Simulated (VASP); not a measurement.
# Bands of InAg₃ along high-symmetry lines, by element

InAg₃, cubic, space group Pm3̄m (No. 221); a = 4.182 Å. Computed with r²SCAN in VASP (7 × 7 × 7 k-points). The size of the dots shows how much of each state lies on each element, as shares of the weight projected on atoms.

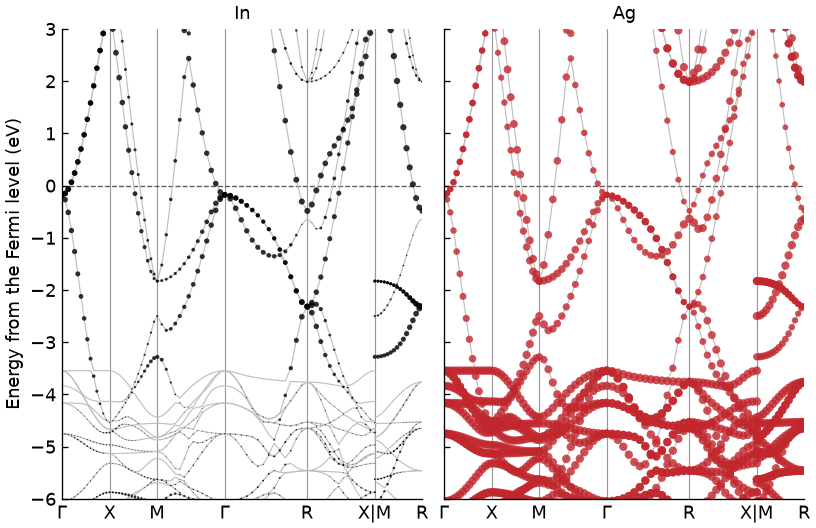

Within 0.3 eV of the Fermi level the states on these lines have 59 % of their weight on Ag and 41 % on In. Spin–orbit coupling is left out; with In in the crystal it would split and shift some of these bands, gaps included.

The run (VASP, SCF and bands, r2SCAN, InAg3, 4 atoms, k-mesh 7×7×7, cutoff 400 eV) took 65 s on 4 MPI ranks of Intel Xeon 6975P-C (Granite Rapids), shared host.
